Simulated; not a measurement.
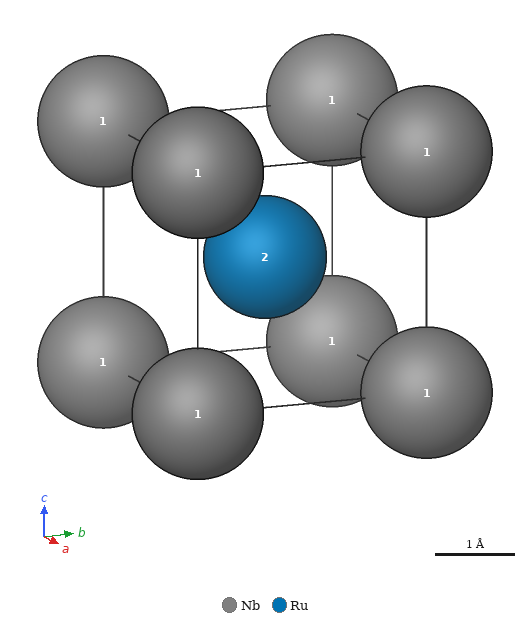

Figure 1. The structure (spheres-only view of the cell of the calculation, seen slightly off an axis; atoms are numbered from 1 in the order of the input).

**Single-point calculation, with input and output: NbRu**

- system: NbRu (Pm-3m, 2 atoms in the cell)
- method: DFT, PBEsol, all-electron LAPW, no spin polarisation

The structure derives from an entry of the Crystallography Open Database. Figures and captions count atoms from 1; the log counts them from 0 in places.

## The input
```yaml
crystal:
  lattice:
    - [3.13923558553, 0.0, 0.0]
    - [0.0, 3.13923558553, 0.0]
    - [0.0, 0.0, 3.13923558553]
  atoms:
    - { symbol: Nb, position: [0.0, 0.0, 0.0] }
    - { symbol: Ru, position: [0.5, 0.5, 0.5] }
kpoints:
  mp_grid: { grid: [6, 6, 6] }
scf:
  occupations: { method: gaussian, width: 0.3 }
hamiltonian:
  xc: pbesol
  pseudopotentials: { kind: all_electron, lapw: { basis_error: 0.001 } }
output:
  forces: true
  stress: true
  eigenvalues: true
  eigenstates:
    nscf_kmesh: { grid: [16, 16, 16] }
    de_dk: true
    e_range: [-14, 14]
  optics:
    e_range: [0, 30]
    de: 0.2
    sigma: 0.1
    bands: { spectra_wanted_up_to: 30 }
    nscf_kmesh: { grid: [16, 16, 16] }
    drude_damping: 0.2
checkpoint:
  write: ck
  write_wavefunctions: false
accuracy: low
```

Launch command:
```bash
dft run input.yaml --threads 1 --pin off --max-ram 3072MiB --backend cpu --events-out ev --progress --plain --runs-dir out
```

## Output
```
LAPW: plane waves up to 8.178 Å⁻¹, error target 1.0e-3 eV per atom; small_component_spin mean_spin; Nb in spheres of 1.333 Å, 29 of its electrons in bands, Dirac shells []; Ru in spheres of 1.386 Å, 26 of its electrons in bands, Dirac shells [] (how accurate: hamiltonian.pseudopotentials.lapw.basis_error, Limitations)
Engine: dft, x86_64-unknown-linux-gnu
Pseudopotentials: kind: all_electron
Pseudopotential: Nb, LAPW, valence charge 29, lapw/all_electron/scalar/gaussian/Nb, Koelling and Harmon's equation, gaussian nucleus
Pseudopotential: Ru, LAPW, valence charge 26, lapw/all_electron/scalar/gaussian/Ru, Koelling and Harmon's equation, gaussian nucleus
Functional definition: PBEsol
  exchange = pbesol_x
  correlation = pbesol_c
Crystal: 2 atoms, lattice volume = 30.937 Å³
Basis set: ecut = 254.83650278504732 eV, 257 PW (Γ), exchange–correlation at level 2
Bands: 33, of which v1, the nominal top of the filled ones, is band 28 counted from 1 (27 counted from 0)
Symmetry: 48 space group operations
Space group: Pm-3m (ITA 221), of the structure as read, at distance tolerance 3.1e-5 Å
k-points: 20 of 216
Non-local potential: Nb, projectors of the file, none
Non-local potential: Ru, projectors of the file, none
Initial density: superposition of atomic densities (chi_scale 0.1, normalization cell, long waves kept (reshape's long-wave potential 0.00 eV rms))
Initial wavefunctions: plane waves of lowest kinetic energy (no species holds an atomic orbital)
Functional: x = pbesol(κ = 0.804, μ = 0.12345679012345678), c = pbesol(β = 0.046)
iter 1 solved again at ethr=1.41e-3 eV; its pass at ethr=1.00e-1 eV (dr2=7.75e-1 eV) is discarded
SCF iter   1: F=—  HF=-227123.450300 eV  |F-HF|=—  |Δ(HF+E_count)|=         —  Δρ=5.33e-2  dr2=7.76e-1  ethr=1.41e-3  ⟨swp⟩=2.1  Hψ=4124  notcnv=0
preconditioner: auto → Kerker (q_TF=auto, 3.003 Å⁻¹)  [metal: Δε(μ)=0.113 eV  Ē_g=6.525 eV  σ=0.300 eV  W_gap=0.20  n_scr=18 (ndim 8)  ℏωp=24.1 eV  f_vac=0.000  D(μ)=2.48/eV (n_scr^D=26)]
SCF iter   2: F=—  HF=-227122.547739 eV  |F-HF|=—  |Δ(HF+E_count)|=   9.03e-1  Δρ=4.81e-2  dr2=1.34e0  ethr=1.41e-3  ⟨swp⟩=2.0  Hψ=1967  notcnv=0
SCF iter   3: F=—  HF=-227122.755560 eV  |F-HF|=—  |Δ(HF+E_count)|=   2.08e-1  Δρ=4.97e-2  dr2=1.15e0  ethr=1.41e-3  ⟨swp⟩=2.0  Hψ=1763  notcnv=0  recentre
SCF iter   4: F=—  HF=-227122.281819 eV  |F-HF|=—  |Δ(HF+E_count)|=   4.74e-1  Δρ=1.62e-2  dr2=1.29e-1  ethr=1.41e-3  ⟨swp⟩=2.0  Hψ=1736  notcnv=0
iter 5 solved again at ethr=6.23e-6 eV; its pass at ethr=2.35e-4 eV (dr2=3.42e-3 eV) is discarded
SCF iter   5: F=—  HF=-227122.268963 eV  |F-HF|=—  |Δ(HF+E_count)|=         —  Δρ=3.95e-3  dr2=3.43e-3  ethr=6.23e-6  ⟨swp⟩=2.0  Hψ=3349  notcnv=0
the basis was enlarged: its passes take 299.1 KiB over the memory plan, 1 of 1 planned eigensolver slots
SCF iter   6: F=—  HF=-227122.268756 eV  |F-HF|=—  |Δ(HF+E_count)|=   2.07e-4  Δρ=1.76e-3  dr2=1.82e-3  ethr=6.23e-6  ⟨swp⟩=2.0  Hψ=1997  notcnv=0
SCF iter   7: F=—  HF=-227122.268612 eV  |F-HF|=—  |Δ(HF+E_count)|=   1.44e-4  Δρ=8.78e-4  dr2=4.70e-4  ethr=3.30e-6  ⟨swp⟩=2.0  Hψ=1996  notcnv=0
SCF iter   8: F=—  HF=-227122.268522 eV  |F-HF|=—  |Δ(HF+E_count)|=   8.93e-5  Δρ=6.98e-5  dr2=9.00e-7  ethr=8.54e-7  ⟨swp⟩=2.0  Hψ=1996  notcnv=0
SCF iter   9: F=—  HF=-227122.268522 eV  |F-HF|=—  |Δ(HF+E_count)|=   4.83e-7  Δρ=3.29e-5  dr2=5.10e-7  ethr=1.64e-9  ⟨swp⟩=2.0  Hψ=1996  notcnv=0
SCF iter  10: F=—  HF=-227122.268522 eV  |F-HF|=—  |Δ(HF+E_count)|=   5.32e-8  Δρ=1.96e-5  dr2=2.12e-7  ethr=9.27e-10  ⟨swp⟩=2.0  Hψ=1996  notcnv=0
SCF iter  11: F=—  HF=-227122.268522 eV  |F-HF|=—  |Δ(HF+E_count)|=   2.77e-8  Δρ=4.33e-6  dr2=6.90e-9  ethr=3.85e-10  ⟨swp⟩=2.0  Hψ=1996  notcnv=0
SCF iter  12: F=—  HF=-227122.268522 eV  |F-HF|=—  |Δ(HF+E_count)|=   1.46e-9  Δρ=1.71e-6  dr2=1.18e-9  ethr=1.25e-11  ⟨swp⟩=2.0  Hψ=1996  notcnv=0
SCF iter  13: F=—  HF=-227122.268522 eV  |F-HF|=—  |Δ(HF+E_count)|=  6.69e-10  Δρ=5.49e-7  dr2=1.48e-10  ethr=7.17e-12 (applied; sched 2.14e-12)  ⟨swp⟩=2.0  Hψ=1996  notcnv=0
SCF iter  14: F=-227122.268522 eV  HF=-227122.268522 eV  |F-HF|=8.73e-11  |Δ(HF+E_count)|=  2.62e-10  Δρ=1.45e-7  dr2=6.09e-12  ethr=7.17e-12 (applied; sched 1.00e-12)  ⟨swp⟩=2.0  Hψ=1996  notcnv=0
SCF 1 converged in 14 iterations: F = -227122.268522 eV  dr2 = 6.09e-12
```

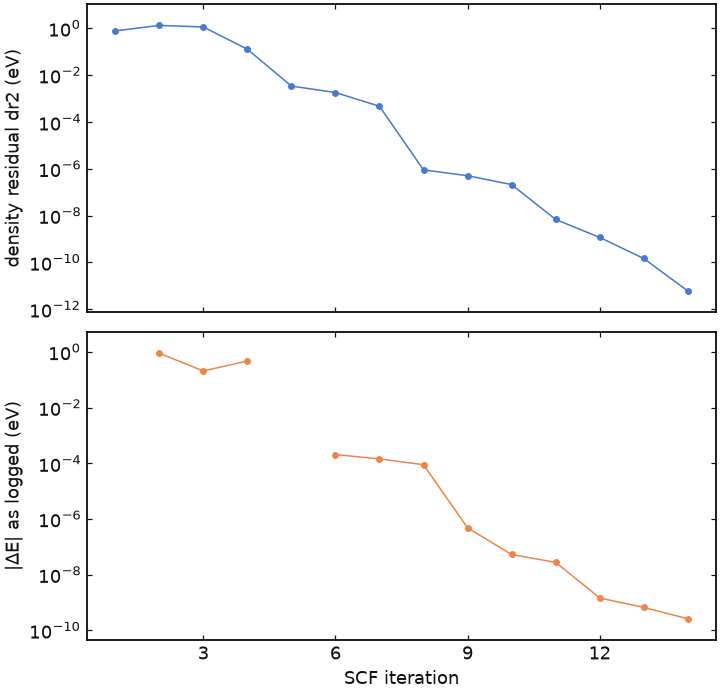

Figure 2. Convergence of the self-consistent field: density residual dr2 and size of the energy change against the SCF iteration. The residual falls almost steadily, with no more than small rises.

```
NSCF: frozen V_eff on 165 k-points
NSCF: frozen V_eff on 165 k-points
SCF converged after 14 iterations
Free energy (F): -227122.268522 eV
Harris-Foulkes:  -227122.268522 eV  (|F-HF|=8.73e-11)
Internal energy: -227122.141240 eV  (E = F + TS)
E sigma→0 (E₀):  -227122.204881 eV
Entropy (-TS):   -0.127282 eV (-63.641 meV/atom)
Fermi energy:    23.567604 eV
--- Per-component energies (eV) ---
  E_band       = -6141.953397
  E_kinetic    = 235610.673106
  E_xc         = -6761.206374
  E_electrostatic = -455971.607972  (all electrons and nuclei)
  E_smearing   = -0.127282  (= −TS)
  E_closure    = 0.000000  (closes the sum)
  E_atoms      = -227100.850426  (free atoms, spherical and without spin; not in F)
  Σ components = -227122.268522   (vs F -227122.268522, Δ=0.00e0)
  Basis errors (estimates in eV, not in F): energy 2.5e-4 per atom: plane waves 2.0e-4 (1.1e-4 summed), levels above the bands 0.0e0, relativity 2.1e-8, radial functions 4.5e-5, core shells 9.3e-7; eigenvalues (radial functions only) 2.0e-6; not estimated: angular momenta, meshes, grids; target (lapw.basis_error) 1.0e-3; muffin-tin radii Nb 1.333 Å, Ru 1.386 Å
--- Forces (eV/Å), atoms counted from 1 ---
  atom   1  Nb    -0.00000000     0.00000000     0.00000000
  atom   2  Ru    -0.00000000     0.00000000    -0.00000000
  max |Σ_I F_I| component: 4.73e-30 eV/Å
--- Stress (GPa, compression-positive) ---
        0.850250       0.000000       0.000000
        0.000000       0.850250       0.000000
        0.000000       0.000000       0.850250
  P = ⅓ Tr σ = 0.8502 GPa (8.502 kbar)
--- Band table (eV; the first three rows and the last of 20) ---
  k-point 0: bands = ["-319.8363", "-319.8363", "-319.8363", "-246.3284", "-246.3284", "-246.2876", "-246.2876", "-246.2876", "-169.7018", "-169.7018", "-169.6963", "-169.6963", "-169.6963", "-49.4336", "-31.7711", "-19.4315", "-19.4315", "-19.4315", "-7.6667", "-7.6667", "-7.6667", "15.9044", "17.6589", "17.6589", "21.2575", "21.2575", "21.2575", "24.5127", "24.5127", "27.2429", "27.2429", "27.2429", "32.1932"]
  k-point 1: bands = ["-319.8363", "-319.8363", "-319.8363", "-246.3284", "-246.3284", "-246.2876", "-246.2876", "-246.2876", "-169.7018", "-169.7018", "-169.6963", "-169.6963", "-169.6963", "-49.4314", "-31.7641", "-19.4563", "-19.4271", "-19.4271", "-7.7842", "-7.6656", "-7.6656", "16.5035", "17.9620", "18.1432", "21.2239", "21.2239", "21.4594", "23.8407", "24.7550", "25.9109", "25.9109", "26.8372", "30.6866"]
  k-point 2: bands = ["-319.8363", "-319.8363", "-319.8363", "-246.3284", "-246.3284", "-246.2876", "-246.2876", "-246.2876", "-169.7018", "-169.7018", "-169.6963", "-169.6963", "-169.6963", "-49.4270", "-31.7500", "-19.5054", "-19.4182", "-19.4182", "-8.0128", "-7.6633", "-7.6633", "17.9988", "18.8171", "19.1530", "21.2518", "21.2518", "21.9607", "22.3250", "24.1496", "24.1496", "25.0649", "25.9530", "28.5019"]
  k-point 19: bands = ["-319.8363", "-319.8363", "-319.8363", "-246.3284", "-246.3284", "-246.2876", "-246.2876", "-246.2876", "-169.7018", "-169.7018", "-169.6963", "-169.6963", "-169.6963", "-49.4088", "-31.6651", "-19.5227", "-19.5227", "-19.5227", "-8.0347", "-8.0347", "-8.0347", "20.0966", "20.0966", "20.0966", "20.6486", "20.6486", "20.6486", "23.4642", "23.4642", "27.1993", "27.1993", "30.8857", "33.7468"]
--- Fermi surface from the table of eigenstates, both spin states counted (twice the sheets' area in a run without spin) ---
  How far the three rows differ hints at the mesh's error and does not bound it.
  reading                E - E_F (eV)   area (Å⁻²)  resistivity times mean free path along x, y, z (Ω·m²), under one mean free path over the surface
  by tetrahedra                0.0991       59.329  5.1529e-16  5.1529e-16  5.1529e-16
  by the states' slopes        0.0836       56.881  5.3746e-16  5.3746e-16  5.3746e-16
  on every second point        0.1169       56.962  5.3670e-16  5.3670e-16  5.3670e-16
```

## Key numbers

```tsv
quantity	value
outcome	converged
space group (tolerance 0.01 Å)	Pm-3m (221)
electrons in bands (core shells apart)	55
free energy	−227122.2685 eV
Fermi energy	23.568 eV
pressure	0.85 GPa
largest force (length of the vector)	under 0.001 eV/Å
hardware	1 thread of Intel Xeon (Granite Rapids), 64 GiB of memory available, shared host
wall time	60 s
peak memory	0.49 GiB
```

## Remarks

Settings chosen away from the usual ones: kpoints.mp_grid.grid = [6, 6, 6], scf.occupations.method = "gaussian", scf.occupations.width = 0.3, accuracy = "low". These settings are looser than, or depart from, a standard set-up, so the numbers are not reference values for this system. The program warns: the optical spectrum is taken on partly filled bands. The input asks for low accuracy.
